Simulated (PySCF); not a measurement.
CH3F3Hf: energy and gradient calculation

The run: energy and gradient calculation of CH3F3Hf. Method and program: BP86/def2-TZVP, RKS, core potentials def2-svp (PySCF 2.14.0).

The geometry comes from this level: GFN2-xTB. Figures and captions count atoms from 1; the log counts them from 0 in places.

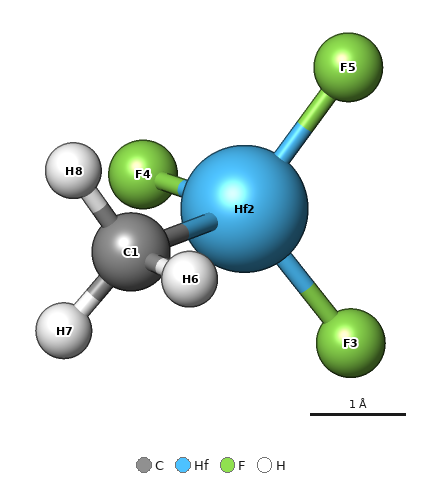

**Figure 1.** The input geometry (ball-and-stick view, seen at a tilt; atoms are numbered from 1 in the order of the input). Sticks mark near contacts. Bond lengths as drawn: C–H 1.10 Å, C–Hf 2.20 Å and F–Hf 1.86 to 1.87 Å.

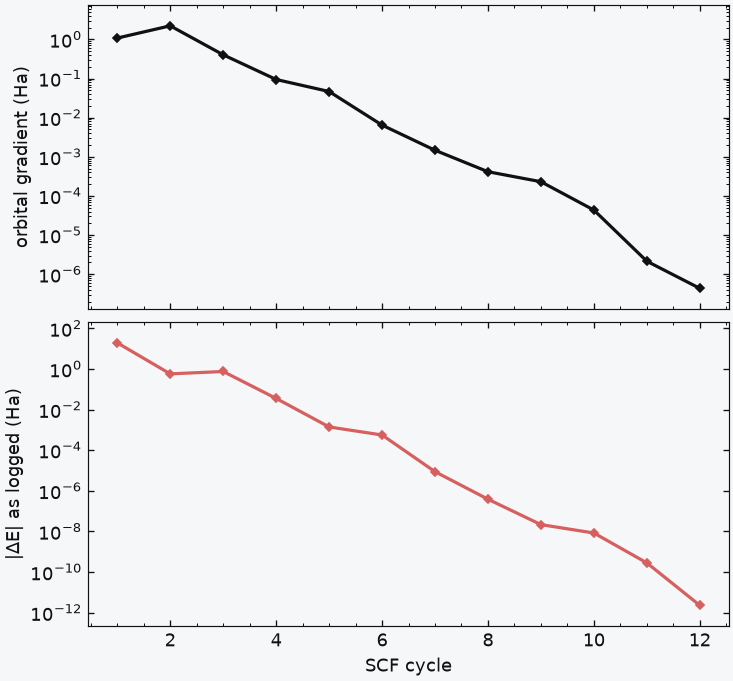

**Figure 2.** Convergence of the self-consistent field: orbital gradient and size of the energy change against the SCF cycle. The residual comes down, with one marked jump up, by a factor of about 2, at step 2.

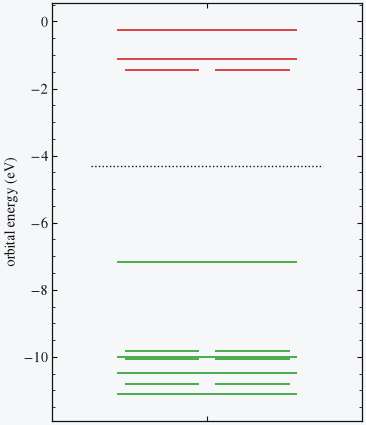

**Figure 3.** Orbital energies near the frontier; the dotted line parts filled from empty levels, and levels within 0.02 eV of each other stand side by side. Highest filled −7.17 eV, lowest empty −1.45 eV, 5.72 eV apart.

The input that produced these results follows, with the program's output.

Input file (job.py)
```python
import pyscf.grad
from pyscf import gto, dft

system = gto.M(
    atom='start.xyz',
    ecp={'Hf': 'def2-svp'},
    verbose=4,
    max_memory=1860,
    basis='def2-tzvp',
)

mf = dft.RKS(system)
mf.xc = 'bp86'
mf.conv_tol = 1e-10
mf.grids.level = 5
mf.kernel()
if not mf.converged:
    mf = mf.newton().run(mf.mo_coeff, mf.mo_occ)

energy = mf.e_tot
print('Final energy', energy)
grad = mf.Gradients().kernel()
dip = mf.dip_moment()
pop, q = mf.mulliken_pop()
```

File start.xyz
```
8
CH3F3Hf
C     -1.015610    -0.176980     0.614910
Hf     0.842880     0.145530    -0.508850
F      2.303560    -0.699630     0.285180
F      0.731150    -0.506590    -2.252260
F      1.275640     1.953580    -0.641860
H     -0.940610     0.136880     1.667820
H     -1.328520    -1.232810     0.638150
H     -1.868490     0.380020     0.196910
```

Launched with:
```bash
OMP_NUM_THREADS=1 python job.py
```

What the program printed
```
PySCF version 2.14.0

[INPUT] num. atoms = 8
[INPUT] num. electrons = 48
[INPUT] charge = 0
[INPUT] spin (= nelec alpha-beta = 2S) = 0
[INPUT] symmetry False subgroup None
[INPUT] Mole.unit = angstrom
[INPUT] Symbol           X                Y                Z      unit          X                Y                Z       unit  Magmom
[INPUT]  1 C     -1.015610000000  -0.176980000000   0.614910000000 AA   -1.919224749370  -0.334443729526   1.162011491256 Bohr   0.0
[INPUT]  2 Hf     0.842880000000   0.145530000000  -0.508850000000 AA    1.592812355873   0.275011842908  -0.961587138485 Bohr   0.0
[INPUT]  3 F      2.303560000000  -0.699630000000   0.285180000000 AA    4.353097511503  -1.322109088529   0.538912096203 Bohr   0.0
[INPUT]  4 F      0.731150000000  -0.506590000000  -2.252260000000 AA    1.381673255976  -0.957316357443  -4.256154561313 Bohr   0.0
[INPUT]  5 F      1.275640000000   1.953580000000  -0.641860000000 AA    2.410610233540   3.691731162428  -1.212939610313 Bohr   0.0
[INPUT]  6 H     -0.940610000000   0.136880000000   1.667820000000 AA   -1.777495290027   0.258665711930   3.151723025072 Bohr   0.0
[INPUT]  7 H     -1.328520000000  -1.232810000000   0.638150000000 AA   -2.510538951007  -2.329673263625   1.205928726391 Bohr   0.0
[INPUT]  8 H     -1.868490000000   0.380020000000   0.196910000000 AA   -3.530934366489   0.718133721857   0.372105971188 Bohr   0.0

nuclear repulsion = 205.166863407818
number of shells = 70
number of NR pGTOs = 270
number of NR cGTOs = 182
basis = def2-tzvp
ecp = {'Hf': 'def2-svp'}

******** <class 'pyscf.dft.rks.RKS'> ********
method = RKS
initial guess = minao
damping factor = 0
level_shift factor = 0
DIIS = <class 'pyscf.scf.diis.CDIIS'>
diis_start_cycle = 1
diis_space = 8
diis_damp = 0
SCF conv_tol = 1e-10
SCF conv_tol_grad = None
SCF max_cycles = 50
direct_scf = True
direct_scf_tol = 1e-13
XC library pyscf.dft.libxc version 7.0.0
    S. Lehtola, C. Steigemann, M. J.T. Oliveira, and M. A.L. Marques.,  SoftwareX 7, 1–5 (2018)
XC functionals = bp86
    A. D. Becke.,  Phys. Rev. A 38, 3098 (1988)
    J. P. Perdew.,  Phys. Rev. B 33, 8822 (1986)
radial grids:
    Treutler-Ahlrichs [JCP 102, 346 (1995); DOI:10.1063/1.469408] (M4) radial grids

becke partition: Becke, JCP 88, 2547 (1988); DOI:10.1063/1.454033
pruning grids: <function nwchem_prune>
grids dens level: 5
symmetrized grids: False
atomic radii adjust function: <function treutler_atomic_radii_adjust>
small_rho_cutoff = 0
Set gradient conv threshold to 1e-05
Initial guess from minao.
tot grids = 295688
init E= -368.205817939295
  HOMO = -0.483028675697309  LUMO = -0.281521542890214  gap/eV = 5.48329
cycle= 1 E= -387.740236941801  delta_E= -19.5  |g|= 1.08  |ddm|= 8.04
  HOMO = -0.151153121259796  LUMO = 0.00293436404108149  gap/eV = 4.19293
cycle= 2 E= -387.162879912178  delta_E= 0.577  |g|= 2.22  |ddm|= 1.75
  HOMO = -0.22019080004932  LUMO = -0.0236745383515706  gap/eV = 5.34748
cycle= 3 E= -387.917677405119  delta_E= -0.755  |g|= 0.404  |ddm|= 1.15
  HOMO = -0.272889080242674  LUMO = -0.0550266548885512  gap/eV = 5.92834
cycle= 4 E= -387.953293895725  delta_E= -0.0356  |g|= 0.0944  |ddm|= 0.393
  HOMO = -0.261102253631254  LUMO = -0.0569399989341649  gap/eV = 5.55554
cycle= 5 E= -387.954698665176  delta_E= -0.0014  |g|= 0.0466  |ddm|= 0.08
  HOMO = -0.263435251171479  LUMO = -0.0529454134196303  gap/eV = 5.72772
cycle= 6 E= -387.955260309286  delta_E= -0.000562  |g|= 0.00646  |ddm|= 0.0424
  HOMO = -0.263311891016233  LUMO = -0.0532728291042411  gap/eV = 5.71545
cycle= 7 E= -387.955269058705  delta_E= -8.75e-06  |g|= 0.00147  |ddm|= 0.00481
  HOMO = -0.263366197941888  LUMO = -0.0533085058619623  gap/eV = 5.71596
cycle= 8 E= -387.955269444188  delta_E= -3.85e-07  |g|= 0.000416  |ddm|= 0.000962
  HOMO = -0.263384659687276  LUMO = -0.0533190774784666  gap/eV = 5.71618
cycle= 9 E= -387.955269465788  delta_E= -2.16e-08  |g|= 0.000231  |ddm|= 0.000269
  HOMO = -0.263392138612943  LUMO = -0.0533227043622704  gap/eV = 5.71628
cycle= 10 E= -387.95526947412  delta_E= -8.33e-09  |g|= 4.36e-05  |ddm|= 0.000112
  HOMO = -0.263392054773174  LUMO = -0.0533207472317885  gap/eV = 5.71633
cycle= 11 E= -387.955269474401  delta_E= -2.81e-10  |g|= 2.15e-06  |ddm|= 2.12e-05
  HOMO = -0.263391600045793  LUMO = -0.0533207871283121  gap/eV = 5.71632
cycle= 12 E= -387.955269474403  delta_E= -2.27e-12  |g|= 4.36e-07  |ddm|= 2.78e-06
  HOMO = -0.263391666961599  LUMO = -0.0533208074599374  gap/eV = 5.71632
Extra cycle  E= -387.955269474404  delta_E= -4.55e-13  |g|= 1.12e-06  |ddm|= 7.64e-07
converged SCF energy = -387.955269474404
Final energy -387.9552694744036

******** <class 'pyscf.grad.rks.Gradients'> for <class 'pyscf.dft.rks.RKS'> ********
unit = Eh/Bohr
grid_response = False
--------------- RKS gradients ---------------
         x                y                z
0 C     0.0093917353     0.0017926527    -0.0058167299
1 Hf     0.0065540405     0.0017661383    -0.0039974796
2 F    -0.0198856595     0.0151400575    -0.0165352520
3 F     0.0067910488     0.0119983938     0.0268425027
4 F    -0.0026512004    -0.0304948777    -0.0007012909
5 H    -0.0012837732    -0.0010150095    -0.0022178975
6 H    -0.0002740681     0.0024903391     0.0005982157
7 H     0.0013970414    -0.0016816767     0.0018388190
----------------------------------------------
Dipole moment(X, Y, Z, Debye): -1.35665, -0.23112,  0.82722
 ** Mulliken pop  **
pop of  0 C 1s            0.85529
pop of  0 C 2s            1.11512
pop of  0 C 3s            0.51150
pop of  0 C 4s            0.68325
pop of  0 C 5s            0.16301
pop of  0 C 2px           0.46258
pop of  0 C 2py           0.42875
pop of  0 C 2pz           0.44041
pop of  0 C 3px           0.50024
pop of  0 C 3py           0.43099
pop of  0 C 3pz           0.45490
pop of  0 C 4px           0.24827
pop of  0 C 4py           0.22129
pop of  0 C 4pz           0.23029
pop of  0 C 3dxy          0.00202
pop of  0 C 3dyz          0.00086
pop of  0 C 3dz^2         0.00313
pop of  0 C 3dxz          0.00083
pop of  0 C 3dx2-y2       0.00177
pop of  0 C 4dxy         -0.00040
pop of  0 C 4dyz          0.00105
pop of  0 C 4dz^2        -0.00088
pop of  0 C 4dxz          0.00225
pop of  0 C 4dx2-y2       0.00123
pop of  0 C 4f-3          0.00025
pop of  0 C 4f-2          0.00006
pop of  0 C 4f-1          0.00017
pop of  0 C 4f+0          0.00032
pop of  0 C 4f+1          0.00011
pop of  0 C 4f+2          0.00020
pop of  0 C 4f+3          0.00018
pop of  1 Hf 5s          -0.01531
pop of  1 Hf 6s          -0.33322
pop of  1 Hf 7s           1.51072
pop of  1 Hf 8s           0.85038
pop of  1 Hf 9s           0.35975
pop of  1 Hf 10s          0.00428
pop of  1 Hf 5px          0.75084
pop of  1 Hf 5py          0.74864
pop of  1 Hf 5pz          0.74937
pop of  1 Hf 6px          0.99140
pop of  1 Hf 6py          0.98951
pop of  1 Hf 6pz          0.99015
pop of  1 Hf 7px          0.30494
pop of  1 Hf 7py          0.30357
pop of  1 Hf 7pz          0.30410
pop of  1 Hf 8px          0.06125
pop of  1 Hf 8py          0.03280
pop of  1 Hf 8pz          0.04270
pop of  1 Hf 5dxy         0.13358
pop of  1 Hf 5dyz         0.13037
pop of  1 Hf 5dz^2        0.15908
pop of  1 Hf 5dxz         0.19135
pop of  1 Hf 5dx2-y2      0.19192
pop of  1 Hf 6dxy         0.14887
pop of  1 Hf 6dyz         0.15459
pop of  1 Hf 6dz^2        0.15654
pop of  1 Hf 6dxz         0.21069
pop of  1 Hf 6dx2-y2      0.19678
pop of  1 Hf 7dxy         0.02103
pop of  1 Hf 7dyz         0.02639
pop of  1 Hf 7dz^2        0.01603
pop of  1 Hf 7dxz         0.01770
pop of  1 Hf 7dx2-y2      0.01526
pop of  1 Hf 5f-3         0.02439
pop of  1 Hf 5f-2         0.01970
pop of  1 Hf 5f-1         0.02522
pop of  1 Hf 5f+0         0.02934
pop of  1 Hf 5f+1         0.02890
pop of  1 Hf 5f+2         0.02506
pop of  1 Hf 5f+3         0.02922
pop of  2 F 1s            0.77466
pop of  2 F 2s            1.19485
pop of  2 F 3s            0.61844
pop of  2 F 4s            0.96416
pop of  2 F 5s            0.39454
pop of  2 F 2px           0.75762
pop of  2 F 2py           0.76061
pop of  2 F 2pz           0.76004
pop of  2 F 3px           0.69743
pop of  2 F 3py           0.70141
pop of  2 F 3pz           0.70135
pop of  2 F 4px           0.31463
pop of  2 F 4py           0.35963
pop of  2 F 4pz           0.36173
pop of  2 F 3dxy          0.00006
pop of  2 F 3dyz          0.00003
pop of  2 F 3dz^2         0.00003
pop of  2 F 3dxz          0.00006
pop of  2 F 3dx2-y2       0.00005
pop of  2 F 4dxy          0.00191
pop of  2 F 4dyz          0.00088
pop of  2 F 4dz^2         0.00112
pop of  2 F 4dxz          0.00183
pop of  2 F 4dx2-y2       0.00180
pop of  2 F 4f-3          0.00004
pop of  2 F 4f-2          0.00004
pop of  2 F 4f-1          0.00001
pop of  2 F 4f+0          0.00002
pop of  2 F 4f+1          0.00003
pop of  2 F 4f+2          0.00003
pop of  2 F 4f+3          0.00003
pop of  3 F 1s            0.77466
pop of  3 F 2s            1.19485
pop of  3 F 3s            0.61844
pop of  3 F 4s            0.96419
pop of  3 F 5s            0.39449
pop of  3 F 2px           0.76051
pop of  3 F 2py           0.76134
pop of  3 F 2pz           0.75644
pop of  3 F 3px           0.70270
pop of  3 F 3py           0.70227
pop of  3 F 3pz           0.69526
pop of  3 F 4px           0.38160
pop of  3 F 4py           0.36914
pop of  3 F 4pz           0.28495
pop of  3 F 3dxy          0.00001
pop of  3 F 3dyz          0.00007
pop of  3 F 3dz^2         0.00010
pop of  3 F 3dxz          0.00004
pop of  3 F 3dx2-y2       0.00001
pop of  3 F 4dxy          0.00031
pop of  3 F 4dyz          0.00224
pop of  3 F 4dz^2         0.00282
pop of  3 F 4dxz          0.00189
pop of  3 F 4dx2-y2       0.00029
pop of  3 F 4f-3          0.00000
pop of  3 F 4f-2          0.00002
pop of  3 F 4f-1          0.00006
pop of  3 F 4f+0          0.00007
pop of  3 F 4f+1          0.00004
pop of  3 F 4f+2          0.00002
pop of  3 F 4f+3          0.00000
pop of  4 F 1s            0.77466
pop of  4 F 2s            1.19485
pop of  4 F 3s            0.61842
pop of  4 F 4s            0.96424
pop of  4 F 5s            0.39439
pop of  4 F 2px           0.76069
pop of  4 F 2py           0.75598
pop of  4 F 2pz           0.76169
pop of  4 F 3px           0.70245
pop of  4 F 3py           0.69471
pop of  4 F 3pz           0.70322
pop of  4 F 4px           0.37649
pop of  4 F 4py           0.27653
pop of  4 F 4pz           0.38212
pop of  4 F 3dxy          0.00006
pop of  4 F 3dyz          0.00005
pop of  4 F 3dz^2         0.00003
pop of  4 F 3dxz          0.00000
pop of  4 F 3dx2-y2       0.00008
pop of  4 F 4dxy          0.00220
pop of  4 F 4dyz          0.00201
pop of  4 F 4dz^2         0.00083
pop of  4 F 4dxz          0.00017
pop of  4 F 4dx2-y2       0.00235
pop of  4 F 4f-3          0.00005
pop of  4 F 4f-2          0.00001
pop of  4 F 4f-1          0.00003
pop of  4 F 4f+0          0.00002
pop of  4 F 4f+1          0.00000
pop of  4 F 4f+2          0.00003
pop of  4 F 4f+3          0.00005
pop of  5 H 1s            0.26656
pop of  5 H 2s            0.46823
pop of  5 H 3s            0.08764
pop of  5 H 2px           0.00668
pop of  5 H 2py           0.00553
pop of  5 H 2pz           0.01096
pop of  6 H 1s            0.26649
pop of  6 H 2s            0.46825
pop of  6 H 3s            0.08761
pop of  6 H 2px           0.00708
pop of  6 H 2py           0.01049
pop of  6 H 2pz           0.00559
pop of  7 H 1s            0.26661
pop of  7 H 2s            0.46826
pop of  7 H 3s            0.08763
pop of  7 H 2px           0.01012
pop of  7 H 2py           0.00657
pop of  7 H 2pz           0.00648
 ** Mulliken atomic charges  **
charge of    0C =     -0.75904
charge of    1Hf =      1.40211
charge of    2F =     -0.36906
charge of    3F =     -0.36880
charge of    4F =     -0.36843
charge of    5H =      0.15440
charge of    6H =      0.15449
charge of    7H =      0.15433
```

Key numbers

```json
{"quantity": "outcome", "value": "converged"}
{"quantity": "total energy", "value": "−387.955269 hartree"}
{"quantity": "basis functions", "value": "182"}
{"quantity": "largest force", "value": "1.574 eV/Å"}
{"quantity": "HOMO", "value": "−7.17 eV"}
{"quantity": "LUMO", "value": "−1.45 eV"}
{"quantity": "dipole moment", "value": "1.61 D"}
{"quantity": "hardware", "value": "1 thread of Intel Xeon @ 2.70GHz, 189 GiB of memory available, shared host"}
{"quantity": "wall time", "value": "2.1 min"}
{"quantity": "peak memory", "value": "2.5 GiB"}
```
